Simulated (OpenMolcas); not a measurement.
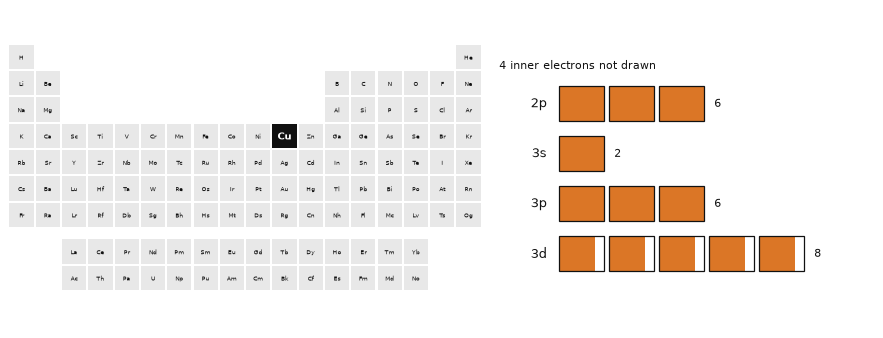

Figure 1. Left, the place of copper in the periodic table; right, the outer shells of the leading configuration of the lowest level: a box for each of the 2l + 1 orbitals, shaded by the share of the shell that is filled, with the electron count at the right.

**Multiconfigurational calculation for Cu³⁺**

- system: Cu³⁺, among 6 point charges of −1 e at 1.8 Å, tetragonal octahedron (D4h), axial distortion 1.03, whose field is part of the energies.
- method: state-averaged SS-CASPT2, IPEA shift 0.25, imaginary shift 0.1 hartree, closed shells 3s 3p correlated, active space 8 electrons in the shell 3d, basis ANO-RCC-VTZP, DKH2 scalar Hamiltonian, spin-orbit coupling by RASSI with atomic mean-field integrals (OpenMolcas)

### Log (extracts)
```
--- CASPT2 ---
Orbital specifications:
      -----------------------

      Symmetry species                           1   2
                                                ag  au
      Frozen orbitals                            2   3
      Inactive orbitals                          1   3
      Active orbitals                            5   0
      Secondary orbitals                        22  23
      Deleted orbitals                           0   0
      Number of basis functions                 30  29
Type of calculation                        SS-CASPT2
      Fock operator                              state-specific
      IPEA shift                                 0.25
      Real shift                                 0.00
      Imaginary shift                            0.10
      The input orbitals will be transformed to quasi-canonical
Reference energy:       -1656.2352879647
      E2 (Non-variational):      -0.6057158689
      Shift correction:          -0.0000616213
      E2 (Variational):          -0.6057774901
      Total energy:           -1656.8410654548
      Residual norm:              0.0000000326
      Reference weight:           0.95003
      Contributions to the CASPT2 correlation energy
      Active & Virtual Only:         -0.2526209757
      One Inactive Excited:          -0.2680977764
      Two Inactive Excited:          -0.0849971167
Reference energy:       -1656.2282597731
      E2 (Non-variational):      -0.6056633739
      Shift correction:          -0.0000619292
      E2 (Variational):          -0.6057253030
      Total energy:           -1656.8339850761
      Residual norm:              0.0000000436
      Reference weight:           0.95001
      Contributions to the CASPT2 correlation energy
      Active & Virtual Only:         -0.2526287821
      One Inactive Excited:          -0.2680253067
      Two Inactive Excited:          -0.0850092851
::    CASPT2 Root  1     Total energy:  -1656.84106545
::    CASPT2 Root  2     Total energy:  -1656.83398508
::    CASPT2 Root  3     Total energy:  -1656.83398506
::    CASPT2 Root  4     Total energy:  -1656.83271946
::    CASPT2 Root  5     Total energy:  -1656.82860996
::    CASPT2 Root  6     Total energy:  -1656.82860995
::    CASPT2 Root  7     Total energy:  -1656.82925322
::    CASPT2 Root  8     Total energy:  -1656.75097023
::    CASPT2 Root  9     Total energy:  -1656.74920207
::    CASPT2 Root 10     Total energy:  -1656.74920162
--- CASPT2 ---
Orbital specifications:
      -----------------------

      Symmetry species                           1   2
                                                ag  au
      Frozen orbitals                            2   3
      Inactive orbitals                          1   3
      Active orbitals                            5   0
      Secondary orbitals                        22  23
      Deleted orbitals                           0   0
      Number of basis functions                 30  29
Type of calculation                        SS-CASPT2
      Fock operator                              state-specific
      IPEA shift                                 0.25
      Real shift                                 0.00
      Imaginary shift                            0.10
      The input orbitals will be transformed to quasi-canonical
Reference energy:       -1656.1453761626
      E2 (Non-variational):      -0.6249527132
      Shift correction:          -0.0000671589
      E2 (Variational):          -0.6250198721
      Total energy:           -1656.7703960347
      Residual norm:              0.0000000188
      Reference weight:           0.94697
      Contributions to the CASPT2 correlation energy
      Active & Virtual Only:         -0.2621794945
      One Inactive Excited:          -0.2693482626
      Two Inactive Excited:          -0.0934249561
Reference energy:       -1656.1446355832
      E2 (Non-variational):      -0.6247149218
      Shift correction:          -0.0000669874
      E2 (Variational):          -0.6247819093
      Total energy:           -1656.7694174924
      Residual norm:              0.0000000208
      Reference weight:           0.94702
      Contributions to the CASPT2 correlation energy
      Active & Virtual Only:         -0.2621398008
      One Inactive Excited:          -0.2692089137
      Two Inactive Excited:          -0.0933662073
::    CASPT2 Root  1     Total energy:  -1656.77039603
::    CASPT2 Root  2     Total energy:  -1656.76941749
::    CASPT2 Root  3     Total energy:  -1656.76585788
::    CASPT2 Root  4     Total energy:  -1656.76585788
::    CASPT2 Root  5     Total energy:  -1656.76439473
::    CASPT2 Root  6     Total energy:  -1656.72002349
::    CASPT2 Root  7     Total energy:  -1656.71728174
::    CASPT2 Root  8     Total energy:  -1656.71619065
::    CASPT2 Root  9     Total energy:  -1656.71619066
::    CASPT2 Root 10     Total energy:  -1656.71722609
::    CASPT2 Root 11     Total energy:  -1656.71585921
::    CASPT2 Root 12     Total energy:  -1656.71514363
::    CASPT2 Root 13     Total energy:  -1656.71514362
::    CASPT2 Root 14     Total energy:  -1656.71389684
::    CASPT2 Root 15     Total energy:  -1656.55794986
```

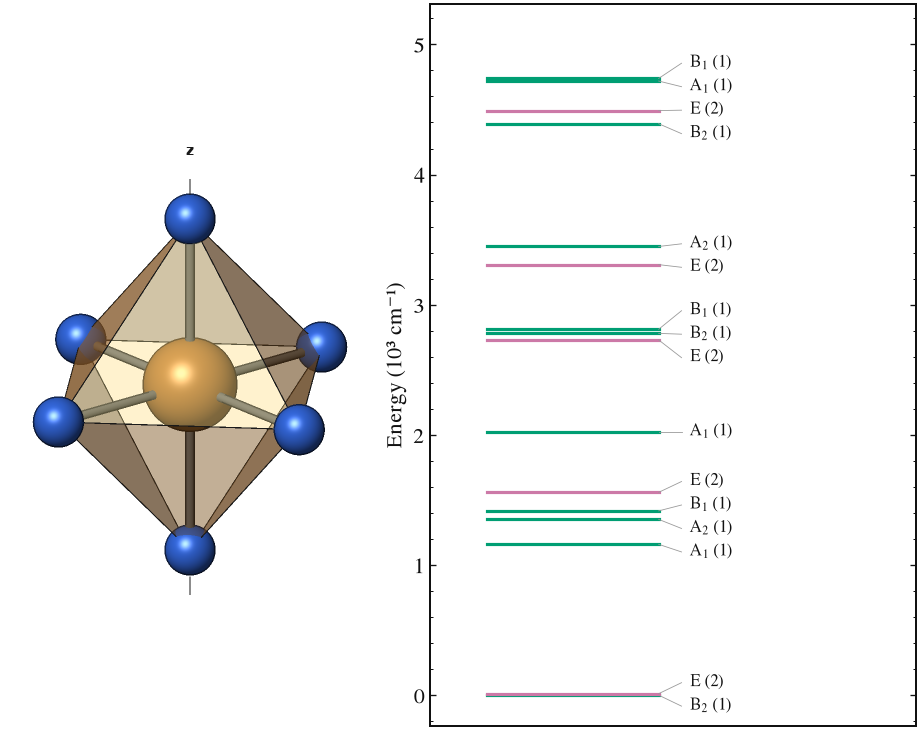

Figure 2. Cu³⁺ (3d⁸) among 6 point charges of −1 e at 1.8 Å, arranged as: tetragonal octahedron (D4h), axial distortion 1.03, with its levels. Labels give the representation in O, Td, D4 or D3 as the site allows (double group for half-integer spin) where it could be assigned and, in brackets, the degeneracy; spin-free states, where drawn, share the zero of the spin-orbit levels. The ground level is B₂, non-degenerate, 100 % from states of spin multiplicity 3. The next level lies at 12 cm⁻¹ (E).

### The input
```
&GATEWAY
Coord
1

Cu 0.0 0.0 0.0
Basis=ANO-RCC-VTZP
Group=XYZ
NoMove
AngMom=0.0 0.0 0.0
AMFI
XField
3 Angstrom 0
1.800000 0.000000 0.000000 -1.000000
0.000000 1.800000 0.000000 -1.000000
0.000000 0.000000 1.854000 -1.000000
&SEWARD
&RASSCF
FileOrb=start.orb
Symmetry=1
Spin=3
nActEl=8 0 0
Inactive=3 6
Ras2=5 0
CIRoot=10 10 1
SDav=10
CIMx=300
Iter=120 100
PrWF=0.3
OrbListing=Nothing
MaxOrb=0
>>> COPY $Project.JobIph JOB001
&RASSCF
FileOrb=start.orb
Symmetry=1
Spin=1
nActEl=8 0 0
Inactive=3 6
Ras2=5 0
CIRoot=15 15 1
SDav=15
CIMx=300
Iter=120 100
PrWF=0.3
OrbListing=Nothing
MaxOrb=0
>>> COPY $Project.JobIph JOB002
&RASSI
NrOfJobIphs=2 10 15
1 2 3 4 5 6 7 8 9 10
1 2 3 4 5 6 7 8 9 10 11 12 13 14 15
IphNames
JOB001
JOB002
EJob
SpinOrbit
DIPRint=1.0
SOCoupling=1000.0
Subsets=2
Property=9
'ANGMOM' 1 'ANGMOM' 2 'ANGMOM' 3 'MLTPL  1' 1 'MLTPL  1' 2 'MLTPL  1' 3
'AMFI' 1 'AMFI' 2 'AMFI' 3
SOProperty=3
'ANGMOM' 1 'ANGMOM' 2 'ANGMOM' 3
>>> COPY JOB001 $Project.JobIph
&CASPT2
Multistate=10 1 2 3 4 5 6 7 8 9 10
NoMult
Frozen=2 3
IPEA=0.25
Imaginary=0.1
MaxIter=60
WThr=0.0 0.3 0.05
PrWF=0.5
NoMix
>>> COPY JOB002 $Project.JobIph
&CASPT2
Multistate=15 1 2 3 4 5 6 7 8 9 10 11 12 13 14 15
NoMult
Frozen=2 3
IPEA=0.25
Imaginary=0.1
MaxIter=60
WThr=0.0 0.3 0.05
PrWF=0.5
NoMix
```

The file start.orb holds starting orbitals from an earlier step. A driver script formed the levels outside the program, from RASSI's spin-orbit matrix and the CASPT2 energies (for multi-state variants, the effective Hamiltonian), averaged over the components of each term or state. The log and the time are those of the CASPT2 step.

Launched with:
```bash
OMP_NUM_THREADS=1 MOLCAS_MEM=1689 MOLCAS_PROJECT=a pymolcas a.inp > a.log  # once for each step of the input, in one work folder
```

### Key numbers

- outcome: converged
- energy of the lowest spin-free term: −1656.84107 hartree
- energy of the lowest spin-orbit level: −1656.84433 hartree
- CASPT2 correlation energy: −0.6058 hartree
- largest spread among components of a term: 0.1 cm⁻¹
- lowest reference weight: 0.942
- hardware: 1 thread of Intel Xeon (Sapphire Rapids), 256 GiB of memory available, shared host
- wall time: 3 s

### Notes

To bear in mind: point charges lack covalency, field too small at true ligand charges.
